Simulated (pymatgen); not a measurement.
# MnAu₂: X-ray and neutron lines compared

MnAu₂ (space group I4/mmm, No. 139), a = 3.363 Å and c = 8.592 Å. Both patterns were computed from this one structure by kinematic theory, for X-rays of 0.4138 Å and neutrons of 2.52 Å (nuclear scattering alone). The axis d doesn’t depend on the wavelength, so lines of the same planes stand at the same place.

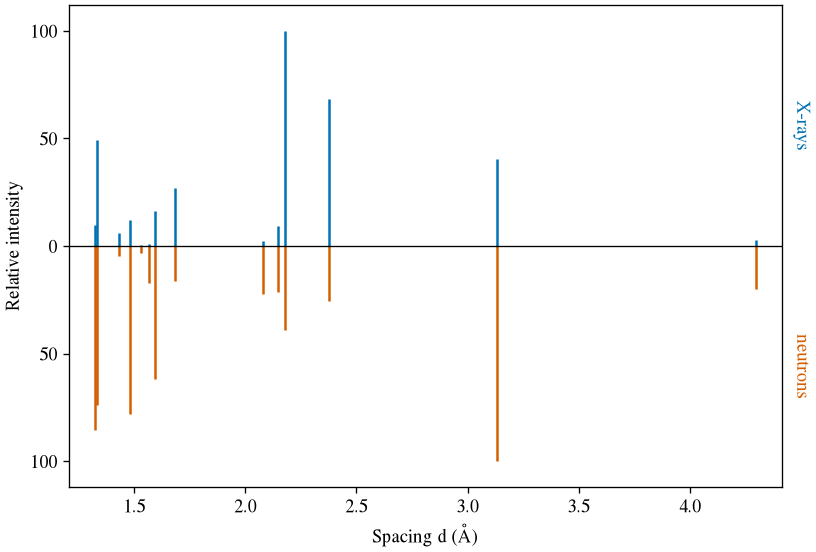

In the range that both cover, (103) (d = 2.180 Å) is the strongest line with X-rays and (101) (d = 3.132 Å) with neutrons. (204) goes from 10 % with X-rays to 85 % with neutrons. (103) goes from 100 % with X-rays to 39 % with neutrons. X-rays scatter from electrons, so Au with 79 of them outweighs Mn with 25, and the atoms' scattering falls off towards small d. Neutrons scatter from nuclei, without such a fall-off, and with scattering lengths that have nothing to do with the number of electrons: 7.6 fm for Au and −3.7 fm for Mn. The negative sign of Mn means a phase opposite to that of the other nuclei. Both patterns are scaled to their strongest line in the range shown; lines under about 2 % are missing.

What the underlying runs cost (pymatgen, MnAu2), all on 1 thread of Arm Neoverse V2, shared host:

| run | wall time |
| --- | --- |
| X-ray powder pattern | 1.3 s |
| neutron powder pattern | 1.3 s |
